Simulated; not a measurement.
# SrNbO3: single points about a listed cell

How do energy, forces, pressure and gap of SrNbO3 change under distortions that keep the symmetry, other functionals? Each case is one self-consistent run.

Program: an electronic-structure code. Level of theory: DFT PBEsol, scalar-relativistic, plane waves, PAW. These are calculated values, not measurements.

3 further runs of the same task are left out: 3 that didn't finish.

### 1 The system as given

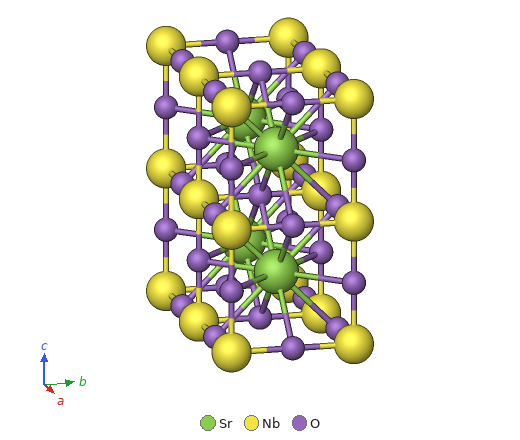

Start, viewed slightly off an axis; strontium green, niobium yellow, oxygen purple. 2×1×2 cells are drawn. Atoms on the faces are drawn again on the opposite ones.

Coordinates:

```
Sr Nb O
1.0
     4.06969    0.00000    0.00000
     0.00000    4.06969    0.00000
     0.00000    0.00000    4.06969
Sr Nb O
1 1 3
Direct
  0.50000 0.50000 0.50000
  0.00000 0.00000 0.00000
  0.00000 0.50000 0.00000
  0.00000 0.00000 0.50000
  0.50000 0.00000 0.00000
```

The structure comes from the Materials Project (structure only).

### 2 Another functional, on a distorted cell: r2SCAN

The change: strain xx, yy, zz, yz, xz, xy = +2.1, +2.1, +2.1, +0.0, +0.0, +0.0 %.

The input, input.yaml:

```yaml
crystal:
  lattice:
    - [4.1538916378, 0.0, 0.0]
    - [0.0, 4.1538916378, 0.0]
    - [0.0, 0.0, 4.1538916378]
  atoms:
    - { symbol: Sr, position: [0.5, 0.5, 0.5] }
    - { symbol: Nb, position: [0.0, 0.0, 0.0] }
    - { symbol: O, position: [0.0, 0.5, 0.0] }
    - { symbol: O, position: [0.0, 0.0, 0.5] }
    - { symbol: O, position: [0.5, 0.0, 0.0] }
basis:
  ecutwfc: 500
kpoints:
  mp_grid: { grid: [10, 10, 10] }
hamiltonian:
  xc: r2scan
scf:
  occupations: { method: gaussian, width: 0.1 }
output:
  forces: true
  stress: true
  eigenvalues: true
```

Started as:

```console
dft run input.yaml --threads 1 --pin off --max-ram 1331MiB --backend cpu --events-out ev --progress --plain --runs-dir out
```

Log (excerpt; [...] marks lines left out):

```text
Warning: RAYON_NUM_THREADS=1 ignored (pool sized by the plan → 1); use --threads N
[...]
Pseudopotentials: kind: paw
Pseudopotential: Sr, paw, valence charge 10, recommended cutoff 500 eV (meta_gga), Sr.paw
Pseudopotential: Nb, paw, valence charge 13, recommended cutoff 500 eV (meta_gga), Nb.paw
Pseudopotential: O, paw, valence charge 6, recommended cutoff 500 eV (meta_gga), O.paw
Functional definition: r2SCAN
[...]
Crystal: 5 atoms, lattice volume = 71.675 Å³
Basis set: ecut = 500 eV, 1839 PW (Γ), exchange–correlation on 128×128×128 points (64 copies of the dense FFT grid, shifted against one another)
Bands: 26, of which v1, the nominal top of the filled ones, is band 21 counted from 1 (20 counted from 0)
Symmetry: 48 space group operations
Space group: Pm-3m (ITA 221), of the structure as read, at distance tolerance 4.2e-5 Å
k-points: 56 of 1000
[...]
SCF iter   1: F=—  HF=-9831.824374 eV  |F-HF|=—  |Δ(HF+E_count)|=         —  Δρ=1.24e-2  dr2=1.44e-1  dr2_τ=2.03e-1  ethr=1.77e-3  ⟨swp⟩=7.4  Hψ=7333  notcnv=0
[...]
SCF iter   7: F=-9831.888293 eV  HF=-9831.888293 eV  |F-HF|=2.56e-8  |Δ(HF+E_count)|=   9.76e-8  Δρ=1.08e-5  dr2=7.15e-8  dr2_τ=8.39e-9  ethr=2.44e-10  ⟨swp⟩=9.0  Hψ=8076  notcnv=0
[...]
SCF converged after 7 iterations
Free energy (F): -9831.888293 eV
[...]
E sigma→0 (E₀):  -9831.882581 eV
Entropy (-TS):   -0.011424 eV (-2.285 meV/atom)
Fermi energy:    12.164258 eV
[...]
--- Forces (eV/Å), atoms counted from 1 ---
  atom   1  Sr     0.00000000     0.00000000     0.00000000
  atom   2  Nb    -0.00000000    -0.00000000    -0.00000000
  atom   3  O      0.00000000    -0.00000000     0.00000000
  atom   4  O      0.00000000     0.00000000    -0.00000000
  atom   5  O      0.00000000    -0.00000000    -0.00000000
[...]
--- Stress (GPa, compression-positive) ---
      -13.383067       0.000000       0.000000
        0.000000     -13.383067       0.000000
        0.000000       0.000000     -13.383067
  P = ⅓ Tr σ = -13.3831 GPa (-133.831 kbar)
--- Band table (eV; the first three rows and the last of 56) ---
  k-point 0: bands = ["-46.6762", "-25.7876", "-22.0323", "-22.0323", "-22.0323", "-9.2352", "-8.7392", "-8.7392", "-7.1181", "-7.1181", "-7.1181", "6.3180", "6.3180", "6.3180", "7.4772", "7.4772", "7.4772", "7.9967", "7.9967", "7.9967", "11.1572", "11.1572", "11.1572", "13.9452", [...]
[...]
```

It took 20 s on 1 thread of an x86-64 CPU, shared host; peak memory 0.57 GiB.

### 3 A distortion that keeps the symmetry

The change: strain xx, yy, zz, yz, xz, xy = +3.5, +3.5, +3.5, +0.0, +0.0, +0.0 %.

Edit input.yaml of step 2 so:

```diff
@@ -2,5 +2,5 @@
   lattice:
-    - [4.1538916378, 0.0, 0.0]
-    - [0.0, 4.1538916378, 0.0]
-    - [0.0, 0.0, 4.1538916378]
+    - [4.2110707788, 0.0, 0.0]
+    - [0.0, 4.2110707788, 0.0]
+    - [0.0, 0.0, 4.2110707788]
   atoms:
@@ -12,3 +12,3 @@
 basis:
-  ecutwfc: 500
+  ecutwfc: 420
 kpoints:
@@ -16,3 +16,3 @@
 hamiltonian:
-  xc: r2scan
+  xc: pbesol
 scf:
```

Started as:

```console
dft run input.yaml --threads 1 --pin off --max-ram 1331MiB --backend cpu --events-out ev --progress --plain --runs-dir out
```

Log (excerpt; [...] marks lines left out):

```text
Warning: RAYON_NUM_THREADS=1 ignored (pool sized by the plan → 1); use --threads N
[...]
[... 1 set-up line as earlier in the session ...]
Pseudopotential: Sr, paw, valence charge 10, recommended cutoff 420 eV (normal), Sr.paw
Pseudopotential: Nb, paw, valence charge 13, recommended cutoff 420 eV (normal), Nb.paw
Pseudopotential: O, paw, valence charge 6, recommended cutoff 420 eV (normal), O.paw
Functional definition: PBEsol
[...]
Crystal: 5 atoms, lattice volume = 74.675 Å³
Basis set: ecut = 420 eV, 1419 PW (Γ), exchange–correlation on 60×60×60 points (8 copies of the dense FFT grid, shifted against one another)
Bands: 26, of which v1, the nominal top of the filled ones, is band 21 counted from 1 (20 counted from 0)
[... 2 set-up lines as earlier in the session ...]
k-points: 56 of 1000
[...]
SCF iter   1: F=—  HF=-9676.516229 eV  |F-HF|=—  |Δ(HF+E_count)|=         —  Δρ=1.62e-2  dr2=1.71e-1  ethr=1.77e-3  ⟨swp⟩=7.1  Hψ=7575  notcnv=0
[...]
SCF iter   7: F=-9676.477642 eV  HF=-9676.477642 eV  |F-HF|=2.57e-8  |Δ(HF+E_count)|=   6.00e-7  Δρ=9.50e-6  dr2=8.96e-8  ethr=2.44e-10  ⟨swp⟩=8.4  Hψ=7849  notcnv=0
[...]
SCF converged after 7 iterations
Free energy (F): -9676.477642 eV
[...]
E sigma→0 (E₀):  -9676.471712 eV
Entropy (-TS):   -0.011859 eV (-2.372 meV/atom)
Fermi energy:    11.268703 eV
[...]
--- Forces (eV/Å), atoms counted from 1 ---
  atom   1  Sr    -0.00000000    -0.00000000    -0.00000000
  atom   2  Nb     0.00000000    -0.00000000     0.00000000
  atom   3  O      0.00000000    -0.00000000     0.00000000
  atom   4  O      0.00000000     0.00000000     0.00000000
  atom   5  O      0.00000000    -0.00000000    -0.00000000
[...]
--- Stress (GPa, compression-positive) ---
      -19.430488       0.000000      -0.000000
        0.000000     -19.430488       0.000000
        0.000000       0.000000     -19.430488
  P = ⅓ Tr σ = -19.4305 GPa (-194.305 kbar)
--- Band table (eV; the first three rows and the last of 56) ---
[... band rows left out ...]
[...]
```

Wall time 12 s (1 thread of an x86-64 CPU, shared host); peak memory 0.41 GiB.

### 4 Variant: preconditioner local_kerker, dr2_threshold 1.0e-05

Edit input.yaml of step 3 so:

```diff
@@ -19,5 +19,7 @@
   occupations: { method: gaussian, width: 0.1 }
+  mixing: { preconditioner: local_kerker }
+  convergence: { dr2_threshold: 1.0e-05 }
 output:
   forces: true
+  eigenvalues: true
   stress: true
-  eigenvalues: true
```

Started as:

```console
dft run input.yaml --threads 1 --pin off --max-ram 1331MiB --backend cpu --events-out ev --progress --plain --runs-dir out
```

Log (excerpt; [...] marks lines left out):

```text
Warning: scf.convergence.dr2_threshold = 1e-5 eV is looser than this run's default, which is 1e-7 eV or tighter. The error in the forces grows as the threshold's square root, so leave the key out unless less accurate forces are enough
Warning: output.stress: scf.convergence.dr2_threshold = 1e-5 eV is looser than the 5e-10 eV advised for a printed stress (1e-10 eV for each atom of the cell: 5). What an SCF threshold leaves in a stress goes as its square root, and in the free energy as the threshold itself, and one [...]
Warning: RAYON_NUM_THREADS=1 ignored (pool sized by the plan → 1); use --threads N
[...]
[... 5 set-up lines as earlier in the session ...]
[...]
Crystal: 5 atoms, lattice volume = 74.675 Å³
Basis set: ecut = 420 eV, 1419 PW (Γ), exchange–correlation on 60×60×60 points (8 copies of the dense FFT grid, shifted against one another)
Bands: 26, of which v1, the nominal top of the filled ones, is band 21 counted from 1 (20 counted from 0)
[... 2 set-up lines as earlier in the session ...]
k-points: 56 of 1000
[...]
SCF iter   1: F=—  HF=-9676.516229 eV  |F-HF|=—  |Δ(HF+E_count)|=         —  Δρ=1.62e-2  dr2=1.71e-1  ethr=1.77e-3  ⟨swp⟩=7.1  Hψ=7575  notcnv=0
[...]
SCF iter   6: F=-9676.477642 eV  HF=-9676.477642 eV  |F-HF|=1.65e-7  |Δ(HF+E_count)|=   1.17e-6  Δρ=1.28e-5  dr2=2.23e-7  ethr=1.10e-8  ⟨swp⟩=7.4  Hψ=6136  notcnv=0
[...]
SCF converged after 6 iterations
Free energy (F): -9676.477642 eV
[...]
E sigma→0 (E₀):  -9676.471712 eV
Entropy (-TS):   -0.011859 eV (-2.372 meV/atom)
Fermi energy:    11.268878 eV
[...]
--- Forces (eV/Å), atoms counted from 1 ---
  atom   1  Sr    -0.00000000     0.00000000     0.00000000
  atom   2  Nb     0.00000000     0.00000000     0.00000000
  atom   3  O      0.00000000    -0.00000000    -0.00000000
  atom   4  O      0.00000000     0.00000000     0.00000000
  atom   5  O      0.00000000    -0.00000000     0.00000000
[...]
--- Stress (GPa, compression-positive) ---
      -19.430199      -0.000000       0.000000
        0.000000     -19.430199       0.000000
        0.000000       0.000000     -19.430199
  P = ⅓ Tr σ = -19.4302 GPa (-194.302 kbar)
--- Band table (eV; the first three rows and the last of 56) ---
[... band rows left out ...]
[...]
```

It took 11 s on 1 thread of an x86-64 CPU, shared host; peak memory 0.4 GiB.

| run | ending | energy change | pressure (GPa) | gap (eV) | force (eV/Å) | cycles | time |
| --- | --- | --- | --- | --- | --- | --- | --- |
| step 3 | converged | 0 | -19.4 | 0.00 | 0.00 | 7 | 12 s |
| variant | converged | 0.0 meV/atom | -19.4 | 0.00 | 0.00 | 6 | 11 s |

With the changed mixing and convergence setting the energy agrees within 0.5 meV/atom. Cost: 6 SCF cycles against 7.

### 5 A change within the space group

What differs from the listed cell: strain xx, yy, zz, yz, xz, xy = -1.2, -1.2, -1.2, +0.0, +0.0, +0.0 %.

Edit input.yaml of step 3 so:

```diff
@@ -2,5 +2,5 @@
   lattice:
-    - [4.2110707788, 0.0, 0.0]
-    - [0.0, 4.2110707788, 0.0]
-    - [0.0, 0.0, 4.2110707788]
+    - [4.0227255369, 0.0, 0.0]
+    - [0.0, 4.0227255369, 0.0]
+    - [0.0, 0.0, 4.0227255369]
   atoms:
@@ -23 +23,2 @@
   eigenvalues: true
+  populations: true
```

Started as:

```console
dft run input.yaml --threads 1 --pin off --max-ram 1331MiB --backend cpu --events-out ev --progress --plain --runs-dir out
```

Log (excerpt; [...] marks lines left out):

```text
Warning: RAYON_NUM_THREADS=1 ignored (pool sized by the plan → 1); use --threads N
[...]
[... 5 set-up lines as earlier in the session ...]
[...]
Crystal: 5 atoms, lattice volume = 65.097 Å³
Basis set: ecut = 420 eV, 1309 PW (Γ), exchange–correlation on 54×54×54 points (8 copies of the dense FFT grid, shifted against one another)
Bands: 26, of which v1, the nominal top of the filled ones, is band 21 counted from 1 (20 counted from 0)
[... 1 set-up line as earlier in the session ...]
Space group: Pm-3m (ITA 221), of the structure as read, at distance tolerance 4.0e-5 Å
k-points: 56 of 1000
[...]
SCF converged after 7 iterations
Free energy (F): -9677.153112 eV
[...]
E sigma→0 (E₀):  -9677.148597 eV
Entropy (-TS):   -0.009031 eV (-1.806 meV/atom)
Fermi energy:    13.532813 eV
[...]
--- Forces (eV/Å), atoms counted from 1 ---
  atom   1  Sr     0.00000000    -0.00000000     0.00000000
  atom   2  Nb    -0.00000000     0.00000000    -0.00000000
  atom   3  O      0.00000000    -0.00000000    -0.00000000
  atom   4  O      0.00000000    -0.00000000     0.00000000
  atom   5  O     -0.00000000    -0.00000000    -0.00000000
[...]
--- Stress (GPa, compression-positive) ---
       -0.654451       0.000000       0.000000
       -0.000000      -0.654451      -0.000000
        0.000000       0.000000      -0.654451
  P = ⅓ Tr σ = -0.6545 GPa (-6.545 kbar)
--- Band table (eV; the first three rows and the last of 56) ---
[... band rows left out ...]
[...]
--- Löwdin populations: 5 sites ---
  site symbol       q [e]
     0     Sr      8.2401
     1     Nb     12.0298
     2      O      6.7912
     3      O      6.7912
     4      O      6.7912
  spilling = 0.008698 (of n_electrons = 41.000000)
```

Run time: 10 s. Hardware: 1 thread of an x86-64 CPU, shared host; peak memory 0.38 GiB.

By site:

| atom | Löwdin electrons |
| --- | --- |
| Sr1 | 8.24 |
| Nb2 | 12.03 |
| O3 | 6.79 |
| O4 | 6.79 |
| O5 | 6.79 |

The Löwdin counts miss 0.36 of the 41 electrons, which the atomic orbitals do not span, so they are no charges.

### 6 A distortion that keeps the symmetry

The change: strain xx, yy, zz, yz, xz, xy = +1.0, +1.0, +1.0, +0.0, +0.0, +0.0 %.

Edit input.yaml of step 5 so:

```diff
@@ -2,5 +2,5 @@
   lattice:
-    - [4.0227255369, 0.0, 0.0]
-    - [0.0, 4.0227255369, 0.0]
-    - [0.0, 0.0, 4.0227255369]
+    - [4.1087180815, 0.0, 0.0]
+    - [0.0, 4.1087180815, 0.0]
+    - [0.0, 0.0, 4.1087180815]
   atoms:
@@ -24 +24,5 @@
   populations: true
+  write_density: true
+  write_potential: true
+  elf: true
+  volumetric_format: npy
```

Started as:

```console
dft run input.yaml --threads 1 --pin off --max-ram 1331MiB --backend cpu --events-out ev --progress --plain --runs-dir out
```

Log (excerpt; [...] marks lines left out):

```text
Warning: RAYON_NUM_THREADS=1 ignored (pool sized by the plan → 1); use --threads N
[...]
[... 5 set-up lines as earlier in the session ...]
[...]
Crystal: 5 atoms, lattice volume = 69.362 Å³
Basis set: ecut = 420 eV, 1357 PW (Γ), exchange–correlation on 60×60×60 points (8 copies of the dense FFT grid, shifted against one another)
Bands: 26, of which v1, the nominal top of the filled ones, is band 21 counted from 1 (20 counted from 0)
[... 1 set-up line as earlier in the session ...]
Space group: Pm-3m (ITA 221), of the structure as read, at distance tolerance 4.1e-5 Å
k-points: 56 of 1000
[...]
SCF converged after 7 iterations
Free energy (F): -9676.991158 eV
[...]
E sigma→0 (E₀):  -9676.985984 eV
Entropy (-TS):   -0.010349 eV (-2.070 meV/atom)
Fermi energy:    12.456893 eV
[...]
--- Forces (eV/Å), atoms counted from 1 ---
  atom   1  Sr     0.00000000    -0.00000000     0.00000000
  atom   2  Nb     0.00000000    -0.00000000    -0.00000000
  atom   3  O      0.00000000    -0.00000000    -0.00000000
  atom   4  O      0.00000000     0.00000000    -0.00000000
  atom   5  O      0.00000000    -0.00000000     0.00000000
[...]
--- Stress (GPa, compression-positive) ---
      -10.899139       0.000000       0.000000
        0.000000     -10.899139      -0.000000
        0.000000      -0.000000     -10.899139
  P = ⅓ Tr σ = -10.8991 GPa (-108.991 kbar)
--- Band table (eV; the first three rows and the last of 56) ---
[... band rows left out ...]
[...]
--- Löwdin populations: 5 sites ---
  site symbol       q [e]
     0     Sr      8.2488
     1     Nb     11.9963
     2      O      6.8016
     3      O      6.8016
     4      O      6.8016
  spilling = 0.008540 (of n_electrons = 41.000000)
```

Run time: 15 s. Hardware: 1 thread of an x86-64 CPU, shared host; peak memory 0.39 GiB.

Site by site:

| atom | Löwdin electrons |
| --- | --- |
| Sr1 | 8.25 |
| Nb2 | 12.00 |
| O3 | 6.80 |
| O4 | 6.80 |
| O5 | 6.80 |

The Löwdin counts miss 0.35 of the 41 electrons, which the atomic orbitals do not span, so they are no charges.

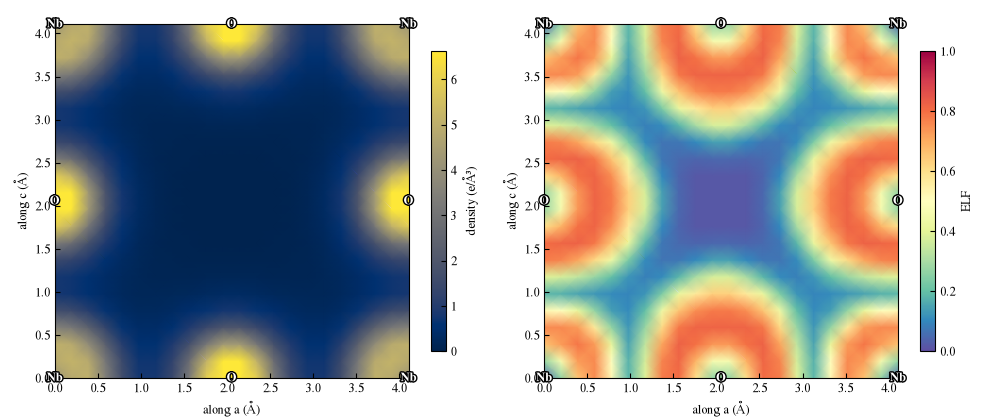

Density (left) and ELF (right) in a lattice plane of the grid's cell (edges 4.11 and 4.11 Å, at 0.000 of the third edge), which holds Nb and O. Only atoms in the plane are labelled; the density scale stops at 6.63 e/Å³. Both are smooth fields of the valence electrons: close to the nuclei they are not physical.

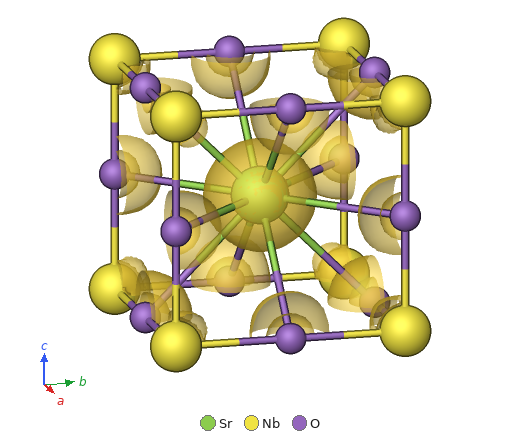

Surface of ELF = 0.76, drawn in one cell.

The highest ELF values outside the cores: 0.82 in the shell around O, 0.6 Å from O.

### 7 All points side by side

```
step                                             case  energy (meV/atom)  pressure (GPa)  largest force (eV/Å)  gap on the mesh (eV)
   2  another functional, on a distorted cell: r2SCAN                n/a           -13.4                  0.00                  0.00
   3             a distortion that keeps the symmetry               +0.0           -19.4                  0.00                  0.00
   5                  a change within the space group             -135.4            -0.7                  0.00                  0.00
   6             a distortion that keeps the symmetry             -102.9           -10.9                  0.00                  0.00
```

Energies are counted from step 3, with the smearing taken to zero. Other atoms or functionals have another zero of energy (n/a). A gap of 0.00 means none on the mesh at this level.

What this shows: The distorted cells of the listed formula and level show no gap on the mesh. Spin polarisation is off in the runs that give these values; a magnetic solution could lie lower.
